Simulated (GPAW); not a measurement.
# Trilayer T-SnS2: surface electronic structure, part 2 of 3

How far below the vacuum do the levels of trilayer T-SnS2 lie, and where along the normal do they sit? Spin–orbit coupling is left out of the bands unless a step names it.

GPAW 26.7.0; DFT, PBEsol, PAW datasets of GPAW, plane waves, scalar-relativistic.

So far, gap on the k-mesh (eV): step 2 (relaxation) 1.47.

## (3) Bands by layer

This is the main run. States are solved along the surface zone's path and weighed by where they lie along the normal, since photoemission sees the top layers.

File run.py:

```python
import json
import numpy as np
from ase import Atoms
from ase.parallel import paropen
from gpaw import GPAW, PW, FermiDirac, Mixer, MixerDif, setup_paths

setup_paths.insert(0, '.')
atoms = Atoms(['S', 'Sn', 'S', 'S', 'Sn', 'S', 'S', 'Sn', 'S'],
              cell=[[3.639, 0.0, 0.0], [-1.8195, 3.151466, 0.0], [0.0, 0.0, 29.67]],
              scaled_positions=[[0.333334, 0.666666, 0.747534], [-0.0, 0.0, 0.697858], [0.666666, 0.333334, 0.64812], [0.333333, 0.666667, 0.549685], [0.0, 0.0, 0.5], [0.666667, 0.333333, 0.450315], [0.333334, 0.666666, 0.35188], [0.0, -0.0, 0.302142], [0.666666, 0.333334, 0.252466]],
              pbc=(True, True, True))
params = dict(mode=PW(420),
              xc='PBEsol',
              kpts={'size': (12, 12, 1), 'gamma': True},
              occupations=FermiDirac(0.02),
              nbands=-12,
              maxiter=200,
              txt='gs.txt',
              mixer=Mixer(0.05, 8, 80))
atoms.calc = calc = GPAW(**params)
atoms.get_potential_energy()
ef = calc.get_fermi_level()
nk, ns = len(calc.get_ibz_k_points()), calc.get_number_of_spins()
out = dict(free=atoms.get_potential_energy(force_consistent=True), ef=ef, nel=calc.get_number_of_electrons(), cell=atoms.cell[:], frac=atoms.get_scaled_positions(wrap=False),
           eig=[[calc.get_eigenvalues(k, s) for k in range(nk)] for s in range(ns)], forces=atoms.get_forces(apply_constraint=False))
out['v'] = calc.get_electrostatic_potential().mean(axis=(0, 1))
out['site_potential'] = calc.get_atomic_electrostatic_potentials()
dos = calc.dos(shift_fermi_level=False)
e = ef + np.arange(-30, 12, 0.05)
out['e'], out['dos'] = e - ef, dos.raw_dos(e, width=0.12)
kpts = [[0.333333, 0.333333, 0.0], [0.316667, 0.316667, 0.0], [0.3, 0.3, 0.0], [0.283333, 0.283333, 0.0], ..., [0.35, 0.3, 0.0]]  # list cut here
bands = calc.fixed_density(kpts=kpts, symmetry='off', txt='bands.txt', convergence={'bands': -3})
out['band_e'] = [[bands.get_eigenvalues(k, s) for k in range(len(kpts))] for s in range(ns)]
bands.write('bands.gpw', mode='all')
with paropen('out.json', 'w') as f:
    json.dump(out, f, default=lambda a: a.tolist())
```

Launch:

```sh
> gpaw-setup -f PBEsol S > setup.log
> gpaw-setup -f PBEsol Sn > setup.log
> OMP_NUM_THREADS=1 mpirun -n 4 gpaw python run.py > run.log
```

Numbers of over 12 decimals in the logs are rounded to 6 here.

Log:

```text
__  _  _
 | _ |_)|_||  |
 |__||  | ||/\| - 26.7.0

units:  Angstrom and eV
cores:  4
OpenMP: True

Versions:

Paths:

Git-hashes:

OMP_NUM_THREADS: 1

Environment variables:
  GPAW_CPUPY:          False
  GPAW_DEBUG:          False
  GPAW_MPI_BACKEND:    cgpaw
  GPAW_MPI_OPTIONS:    None
  GPAW_NO_C_EXTENSION: False
  GPAW_NO_GPU_MPI:     False
  GPAW_TRACE:          False
  GPAW_USE_GPUS:       False

Input parameters:
  mode=PW(ecut=420.0),
  kpts=MonkhorstPack(size=(12, 12, 1), gamma=True),
  maxiter=200,
  mixer=Pulay(name='pulay', nmaxold=8, beta=0.05, weight=80, sigma=0.015, g_ss=None),
  nbands=-12,
  occupations=Occupations(name='fermi-dirac', width=0.02, fixmagmom=False),
  xc=XC(name='PBEsol')

Diagonalizing LCAO Hamiltonian
Converting LCAO to pw mode

         S

       Sn
            S

         S

       Sn
            S

         S

       Sn

            S

Atoms  # Å, Bohr magnetons
|   | symbol |         x |        y |         z |    initial magnetic moments |
|---|--------|-----------|----------|-----------|-----------------------------|
| 0 |      S |  0.000004 | 2.100975 | 22.179334 | ( 0.0000,  0.0000,  0.0000) |
| 1 |     Sn |  0.000000 | 0.000000 | 20.705447 | ( 0.0000,  0.0000,  0.0000) |
| 2 |      S |  1.819496 | 1.050491 | 19.229720 | ( 0.0000,  0.0000,  0.0000) |
| 3 |      S | -0.000002 | 2.100978 | 16.309154 | ( 0.0000,  0.0000,  0.0000) |
| 4 |     Sn |  0.000000 | 0.000000 | 14.835000 | ( 0.0000,  0.0000,  0.0000) |
| 5 |      S |  1.819502 | 1.050488 | 13.360846 | ( 0.0000,  0.0000,  0.0000) |
| 6 |      S |  0.000004 | 2.100975 | 10.440280 | ( 0.0000,  0.0000,  0.0000) |
| 7 |     Sn |  0.000000 | 0.000000 |  8.964553 | ( 0.0000,  0.0000,  0.0000) |
| 8 |      S |  1.819496 | 1.050491 |  7.490666 | ( 0.0000,  0.0000,  0.0000) |

Unit cell  # Å
| periodic |         x |        y |         z |   lengths |     angles |
|----------|-----------|----------|-----------|-----------|------------|
|      yes |  3.639000 | 0.000000 |  0.000000 |  3.639000 |  90.000000 |
|      yes | -1.819500 | 3.151466 |  0.000000 |  3.639000 |  90.000000 |
|      yes |  0.000000 | 0.000000 | 29.670000 | 29.670000 | 120.000003 |

Number of symmetries: 2
Symmetry operations  # r_c * U_cc + t_c -> r_c
|   | kind |            matrix            |
|---|------|------------------------------|
| 0 |  E   |  1, 0, 0,  0, 1, 0,  0, 0, 1 |
| 1 |  i   | -1, 0, 0,  0,-1, 0,  0, 0,-1 |

BZ-sampling:
  Number of BZ points: 144
  Number of IBZ points: 74

  Monkhorst-Pack size: [12, 12, 1]
  Monkhorst-Pack shift: [0.041667, 0.041667, 0.0]

K-points  # in reciprocal-cell coordinates
|     |                                coordinates |     weight |
|-----|--------------------------------------------|------------|
|   0 | ( -0.00000000,  -0.00000000,   0.00000000) | 0.00694444 |
|   1 | ( -0.00000000,   0.08333333,   0.00000000) | 0.01388889 |
|   2 | ( -0.00000000,   0.16666667,   0.00000000) | 0.01388889 |
|   3 | ( -0.00000000,   0.25000000,   0.00000000) | 0.01388889 |
|   4 | ( -0.00000000,   0.33333333,   0.00000000) | 0.01388889 |
|   5 | ( -0.00000000,   0.41666667,   0.00000000) | 0.01388889 |
|   6 | ( -0.00000000,   0.50000000,   0.00000000) | 0.00694444 |
|   7 | (  0.08333333,  -0.41666667,   0.00000000) | 0.01388889 |
|   8 | (  0.08333333,  -0.33333333,   0.00000000) | 0.01388889 |
|   9 | (  0.08333333,  -0.25000000,   0.00000000) | 0.01388889 |
| ... |                                            |            |
|  73 | (  0.50000000,   0.50000000,   0.00000000) | 0.00694444 |

Plane wave coefficients: 6720
Cutoff: 420.0 eV

Spin-components: 1 (collinear spins)
Bands:           51
Projectors:      48
Spin-degeneracy: 2
Datatype:        complex128

  Storage: CPU
  Wave functions: 395_092_512 bytes (98_773_128 per core)
  Projectors: 224_660_448 bytes (56_165_112 per core)

Parallelization:
  kpt:    4
  domain: 1
  band:   1

Density:
  Valence electrons: 78.0
  Components: 1
  Grid points: [ 18  18 144]
  Charge: 0.0  # |e|

Potential:
  Grid points: [ 18  18 144]

species:
  S:
    name:    Sulfur
    Z:       16.0
    valence: 6
    core:    10
    charge:  0.0  # [|e|]
    compensation charges:
      type: gauss
      rc: 0.24  # [Å]
      lmax: 2
    cutoffs:
      filter: 1.77  # [Å]
      core: 1.66  # [Å]
    projectors
    | kind |    occ | energy [eV] | rcut [Å] |
    |------|--------|-------------|----------|
    |   3s |  2.000 |     -17.192 |    0.974 |
    |   3p |  4.000 |      -6.978 |    0.979 |
    |    s |        |      10.020 |    0.974 |
    |    p |        |      20.234 |    0.979 |
    |    d |        |       0.000 |    0.900 |

    Using partial waves for S as LCAO basis

  Sn:
    name:    Tin
    Z:       50.0
    valence: 14
    core:    36
    charge:  0.0  # [|e|]
    compensation charges:
      type: gauss
      rc: 0.38  # [Å]
      lmax: 2
    cutoffs:
      filter: 2.23  # [Å]
      core: 2.35  # [Å]
    projectors
    | kind |    occ | energy [eV] | rcut [Å] |
    |------|--------|-------------|----------|
    |   5s |  2.000 |     -10.584 |    1.201 |
    |   5p |  2.000 |      -3.711 |    1.270 |
    |   4d | 10.000 |     -25.798 |    1.185 |
    |    s |        |      16.628 |    1.201 |
    |    p |        |      23.501 |    1.270 |
    |    d |        |       1.413 |    1.185 |

    Using partial waves for Sn as LCAO basis

Reference energy: -568848.906015  # eV

eigensolver:
  PPCG
  Converge bands: occupied
  niter=2

density mixing:
  Pulay-Mixer
  Linear mixing parameters: 0.05
  Old densities: 8
  Fourier metric: weight=80, sigma=0.015

occupation numbers:
  Fermi-Dirac:
    width: 0.0200  # eV

poisson solver:
  ecut: 3360.0  # eV

xc functional:
  name: PBEsol with 2 nearest neighbor stencil

Initialization done in: 5.417 s

convergence criteria:
- Maximum [total energy] change in last 3 cyles: 0.0005 eV / valence electron
- Maximum integral of absolute [dens]ity change: 0.0001 electrons / valence electron
- Maximum integral of absolute [eigenst]ate change: 4e-08 eV^2 / valence electron
maximum number of iterations: 200

SCF iterations
|iter     |     time |      energy | eigst |  dens |
|---------|----------|-------------|-------|-------|
|iter:   1|       0s |  -44.194293 | +0.23 |       |
|iter:   2|       8s |  -44.077949 | -1.19 | -1.14 |
|iter:   3|      17s |  -43.510307 | -1.95 | -1.21 |
|iter:   4|      25s |  -43.226776 | -1.35 | -1.33 |
|iter:   5|      33s |  -43.090975 | -1.87 | -1.63 |
|iter:   6|      41s |  -43.151221 | -2.24 | -1.77 |
|iter:   7|      49s |  -43.085867 | -2.67 | -1.95 |
|iter:   8|      57s |  -43.074924 | -3.38 | -2.38 |
|iter:   9|      65s |  -43.074161c| -3.93 | -2.85 |
|iter:  10|      73s |  -43.074298c| -5.16 | -3.14 |
|iter:  11|      82s |  -43.074185c| -4.84 | -3.12 |
|iter:  12|      90s |  -43.074177c| -5.90 | -3.66 |
|iter:  13|      98s |  -43.074185c| -6.42 | -3.80 |
|iter:  14|     107s |  -43.074186c| -6.78 | -4.01c|
|iter:  15|     115s |  -43.074189c| -7.18 | -4.14c|
|iter:  16|     123s |  -43.074189c| -7.75c| -4.48c|

Converged in 16 steps
SCF loop duration: 131.534 s (8.221 s/step)
Energy contributions relative to reference atoms: (reference = -568848.906015)

Energy contributions:
  Kinetic:          61.885464
  Coulomb:         -56.802783
  Zero:              0.171435
  External:          0.000000
  Xc:              -48.328305
  Entropy:          -0.000000
  Spinorbit:         0.000000
  ----------------------------
  Free energy:     -43.074189
  Extrapolated:    -43.074189

dipole moment: (-18.184271, -31.496076, 0.000068)  # |e|*Ang

Fermi level: 0.891
Eigenvalues  # (at kpt = [-0.000, -0.000, 0.000])
| band index |      eig [eV] | occ [0-2] |
|------------|---------------|-----------|
|          0 |       -20.751 |     2.000 |
|        ... |               |           |
|         31 |        -0.530 |     2.000 |
|         32 |        -0.228 |     2.000 |
|         33 |        -0.208 |     2.000 |
|         34 |        -0.208 |     2.000 |
|         35 |        -0.148 |     2.000 |
|         36 |        -0.148 |     2.000 |
|         37 |        -0.106 |     2.000 |
|         38 |        -0.106 |     2.000 |
|         39 |         2.145 |     0.000 |
|         40 |         2.586 |     0.000 |
|         41 |         3.022 |     0.000 |
|         42 |         3.660 |     0.000 |
|         43 |         3.696 |     0.000 |
|         44 |         3.716 |     0.000 |
|         45 |         5.249 |     0.000 |
|         46 |         5.249 |     0.000 |
|        ... |               |           |
|         50 |         5.440 |     0.000 |

Gap: 1.472 eV
Transition (v -> c):
  (s=0, k=24, n=38, [0.17, -0.00, 0.00]) -> (s=0, k=73, n=39, [0.50, 0.50, 0.00])
Direct/indirect transitions are different
Direct gap: 1.694 eV
Transition at: (s=0, k=73, n=38, [0.50, 0.50, 0.00])

Forces  # eV/Ang
|        x |        y |        z |
|----------|----------|----------|
| -0.00002 |  0.00001 |  0.01217 |  # S    0
|  0.00000 | -0.00000 |  0.01049 |  # Sn   1
|  0.00002 | -0.00001 |  0.02362 |  # S    2
|  0.00001 | -0.00000 | -0.00387 |  # S    3
|  0.00000 |  0.00000 |  0.00000 |  # Sn   4
| -0.00001 |  0.00000 |  0.00387 |  # S    5
| -0.00002 |  0.00001 | -0.02362 |  # S    6
| -0.00000 |  0.00000 | -0.01049 |  # Sn   7
|  0.00002 | -0.00001 | -0.01217 |  # S    8

Force computation time: 0.978  # s

timing:  # [seconds]
  Total:  625.262  # ━━━━━━━━━━━━━━━━━━━━━━━━━━━━━━━━━━━━━━━━━━━━━━━━━━━━━━━━
  Init:     5.022  # ╸
  SCF:    131.534  # ━━━━━━━━━━━━
  Forces:   0.978  #

Max RSS: 527.051  # MiB
```

Wall time 10 min (4 MPI ranks of Intel Xeon Platinum 8488C (Sapphire Rapids), shared host).

This step gave:

```
free energy                                                         : -43.07 eV
Fermi energy                                                        : 0.8913 eV
gap on the k-mesh                                                   : 1.472 eV
ionisation potential, upper face                                    : 6.689 eV
upper vacuum level less the lowest empty level (Kohn–Sham affinity) : 5.218 eV
ionisation potential, lower face                                    : 6.689 eV
```

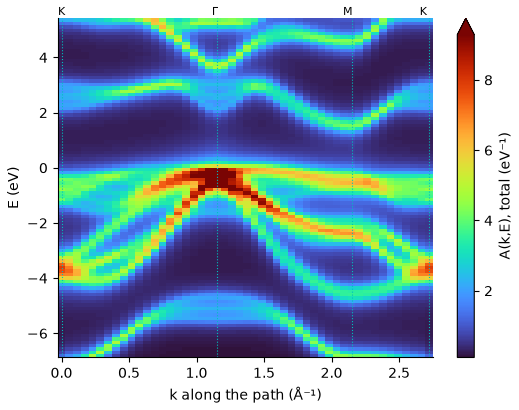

A(k,E), total over k along the path and E. Zero: valence-band maximum.

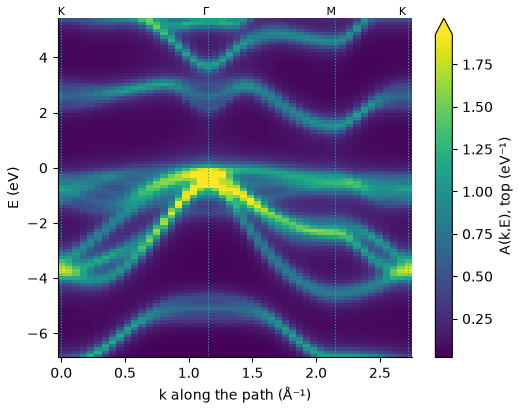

A(k,E), top over k along the path and E. Zero: valence-band maximum.

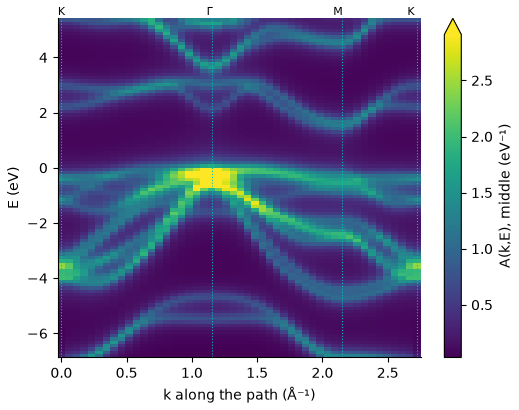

A(k,E), middle over k along the path and E. Zero: valence-band maximum.

Peaks of A(k,E) at the labelled points: for each region the eleven nearest the zero at most, each over 6 % of that point's highest, and the highest may be left out; weight and spread sum the levels within three half widths or 0.3 eV, so near peaks share levels. Peaks of the spectral function, the first 40 of 64 rows:

| point | weight on | E (eV) | A (1/eV) | weight near the peak | rms spread of levels (eV) |
| --- | --- | --- | --- | --- | --- |
| K | total | -3.6 | 7.927 | 9 | 0.247 |
| K | total | -1.16 | 4.144 | 4 | 0.204 |
| K | total | -0.78 | 4.592 | 6 | 0.321 |
| K | total | -0.42 | 4.199 | 4 | 0.189 |
| K | total | 2.22 | 2.131 | 2 | 0.194 |
| K | total | 2.58 | 2.342 | 3 | 0.316 |
| K | total | 2.96 | 2.128 | 2 | 0.193 |
| K | top | -3.74 | 1.814 | 1.908 | 0.229 |
| K | top | -1.14 | 0.757 | 0.908 | 0.194 |
| K | top | -0.78 | 1.167 | 1.214 | 0.282 |
| K | top | 2.6 | 0.652 | 0.663 | 0.275 |
| K | middle | -3.94 | 2.087 | 2.363 | 0.21 |
| K | middle | -3.56 | 2.569 | 2.813 | 0.269 |
| K | middle | -1.18 | 1.41 | 0.841 | 0.083 |
| K | middle | -0.4 | 1.447 | 0.871 | 0.076 |
| K | middle | 2.2 | 0.78 | 0.452 | 0.048 |
| K | middle | 2.98 | 0.774 | 0.45 | 0.048 |
| Γ | total | -5.46 | 2.086 | 2 | 0.193 |
| Γ | total | -5.1 | 2.281 | 3 | 0.327 |
| Γ | total | -4.7 | 2.06 | 2 | 0.208 |
| Γ | total | -1.62 | 2.308 | 1 | 0 |
| Γ | total | -0.56 | 12.18 | 14 | 0.249 |
| Γ | total | -0.2 | 12.79 | 13 | 0.202 |
| Γ | total | 2.16 | 2.196 | 2 | 0.221 |
| Γ | total | 2.58 | 2.427 | 3 | 0.358 |
| Γ | total | 3 | 2.459 | 2 | 0.218 |
| Γ | total | 3.68 | 5.053 | 3 | 0.023 |
| Γ | total | 5.26 | 4.66 | 3 | 0.047 |
| Γ | top | -5.1 | 0.654 | 0.684 | 0.286 |
| Γ | top | -4.72 | 0.45 | 0.533 | 0.201 |
| Γ | top | -1.6 | 0.422 | 0.168 | 0 |
| Γ | top | -0.54 | 2.424 | 2.818 | 0.264 |
| Γ | top | -0.2 | 2.508 | 2.521 | 0.198 |
| Γ | top | 2.16 | 0.495 | 0.552 | 0.214 |
| Γ | top | 2.58 | 0.709 | 0.717 | 0.316 |
| Γ | top | 3 | 0.486 | 0.508 | 0.204 |
| Γ | top | 3.68 | 1.106 | 0.655 | 0.019 |
| Γ | top | 5.28 | 1.128 | 0.735 | 0.05 |
| Γ | middle | -5.48 | 0.747 | 0.446 | 0.061 |
| Γ | middle | -4.68 | 0.714 | 0.42 | 0.068 |

The planar mean, electrostatic potential oscillates, so the rows of the table below give means over windows of 2 Å about each position, cut where the curve ends. Its maxima inside the range that stand out by 2 % of the span (Å: eV): 8.1: -4.36, 9.8: -4.34, 12.0: 5.94, 14.0: -4.37, 15.7: -4.37, 17.7: 5.94, 19.9: -4.34, 21.5: -4.36. Its minima: 7.5: -12.8, 9.0: -15.8, 10.4: -12.8, 13.4: -12.8, 14.8: -15.8, 16.3: -12.8, 19.3: -12.8, 20.7: -15.8, 22.1: -12.8.

From the valence-band maximum. The planar mean, electrostatic potential by z; means over each step:

| z (Å) | planar mean, electrostatic potential (eV) |
| --- | --- |
| 0 | 6.69 |
| 2 | 6.69 |
| 4 | 6.69 |
| 6 | 5.33 |
| 8 | -8.92 |
| 10 | -8.38 |
| 12 | 3.64 |
| 14 | -9.70 |
| 16 | -7.34 |
| 18 | 3.13 |
| 20 | -10.1 |
| 22 | -6.27 |
| 24 | 6.19 |
| 26 | 6.69 |
| 28 | 6.69 |

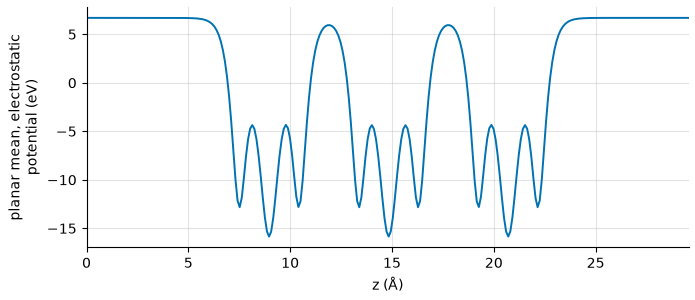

Planar mean, electrostatic potential against z.

The DOS has structure finer than the step of the table below, so its rows give means over 1 eV, whole bins alone (the curve runs from -22.2 to 5.03 eV). Peaks (eV: height): -20.7: 107, -11.1: 15.0, -0.4: 15.3.

The DOS by E, zero at the valence-band maximum; means over each step:

| E (eV) | DOS (states/eV/cell) |
| --- | --- |
| -21 | 29.1 |
| -20 | 0.887 |
| -19 | 0 |
| -18 | 0 |
| -17 | 0 |
| -16 | 0 |
| -15 | 0 |
| -14 | 0.335 |
| -13 | 2.09 |
| -12 | 4.12 |
| -11 | 5.46 |
| -10 | 0 |
| -9 | 0 |
| -8 | 0 |
| -7 | 2.56 |
| -6 | 2.21 |
| -5 | 1.68 |
| -4 | 4.16 |
| -3 | 5.32 |
| -2 | 6.00 |
| -1 | 8.00 |
| 0 | 6.08 |
| 1 | 0.0914 |
| 2 | 2.97 |
| 3 | 2.94 |
| 4 | 0.451 |

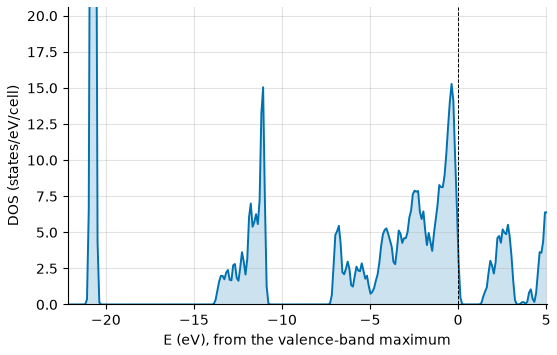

DOS, plotted against E. The peaks of deep states run off the scale.

Electrostatic potential energy averaged over the atom's compensation charge by atom:

| atom | electrostatic potential energy averaged over the atom's compensation charge (eV) |
| --- | --- |
| S1 | -186 |
| Sn2 | -103 |
| S3 | -186 |
| S4 | -186 |
| Sn5 | -103 |
| S6 | -186 |
| S7 | -186 |
| Sn8 | -103 |
| S9 | -186 |

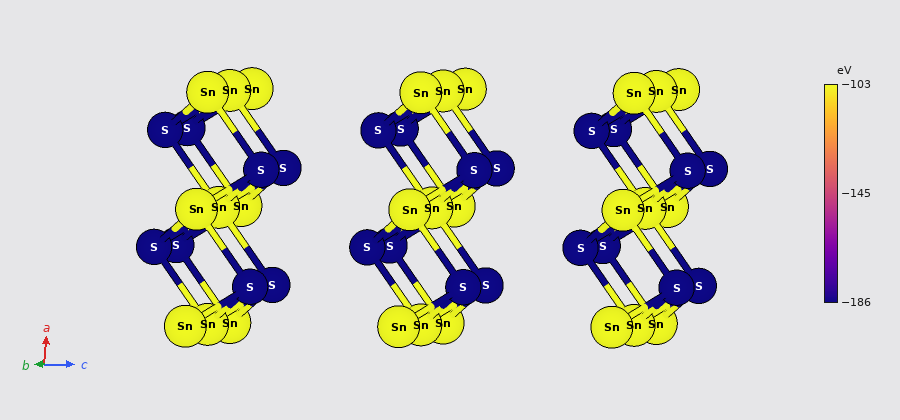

Atoms coloured by electrostatic potential energy averaged over the atom's compensation charge. 2×2×1 cells are drawn. Some periodic images of atoms are drawn too.

States with weight above 0.08 nearest the zero at K of the zone, within the window kept, -7.1 to 5.5 eV (levels that the program groups as degenerate share a row):

| E (eV) | weight, total | weight, top | weight, middle |
| --- | --- | --- | --- |
| -3.58 | 2.00 | 0.40 | 0.85 |
| -3.49 | 1.00 | 0.13 | 0.51 |
| -3.35 | 1.00 | 0.29 | 0.00 |
| -3.21 | 1.00 | 0.16 | 0.45 |
| -1.18 | 2.00 | 0.32 | 0.81 |
| -0.77 | 2.00 | 0.59 | 0.04 |
| -0.39 | 2.00 | 0.31 | 0.83 |
| 2.21 | 1.00 | 0.15 | 0.45 |
| 2.59 | 1.00 | 0.33 | 0.01 |
| 2.98 | 1.00 | 0.18 | 0.44 |

States with weight above 0.08 nearest the zero at Γ of the zone, within the window kept, -7.1 to 5.5 eV (levels that the program groups as degenerate share a row):

| E (eV) | weight, total | weight, top | weight, middle |
| --- | --- | --- | --- |
| -1.62 | 1.00 | 0.17 | 0.33 |
| -0.96 | 1.00 | 0.30 | 0.06 |
| -0.60 | 2.00 | 0.18 | 1.21 |
| -0.57 | 2.00 | 0.57 | 0.02 |
| -0.54 | 2.00 | 0.42 | 0.71 |
| -0.23 | 1.00 | 0.17 | 0.38 |
| -0.21 | 2.00 | 0.31 | 1.05 |
| -0.15 | 2.00 | 0.57 | 0.02 |
| -0.11 | 2.00 | 0.29 | 0.86 |
| 2.14 | 1.00 | 0.21 | 0.36 |

States with weight above 0.08 nearest the zero at M of the zone, within the window kept, -7.1 to 5.5 eV (levels that the program groups as degenerate share a row):

| E (eV) | weight, total | weight, top | weight, middle |
| --- | --- | --- | --- |
| -1.88 | 1.00 | 0.20 | 0.38 |
| -0.85 | 1.00 | 0.14 | 0.40 |
| -0.62 | 1.00 | 0.30 | 0.03 |
| -0.58 | 1.00 | 0.19 | 0.36 |
| -0.48 | 1.00 | 0.13 | 0.50 |
| -0.34 | 1.00 | 0.27 | 0.00 |
| -0.22 | 1.00 | 0.14 | 0.45 |
| 1.47 | 1.00 | 0.18 | 0.45 |
| 1.49 | 1.00 | 0.34 | 0.02 |
| 1.67 | 1.00 | 0.18 | 0.47 |

The largest force component on a free atom is 0.024 eV/Å, so the atoms are at rest for these settings too.

(Part 2 of 3 ends here.)

[Logs are printed without paths, hosts, clocks, repeated set-up lines and the standing remarks that a program may print on its own settings, such as how far it seeks lower states.]

[Hosts, paths, dates, database ids (printed as entryN), source tags and the programs' standing remarks are cut or masked in the printed files.]

[Maps of the electrostatic potential energy from the unnamed code leave out the sawtooth potential of an applied field or a dipole correction, so their vacuum need not be flat; work functions include it.]
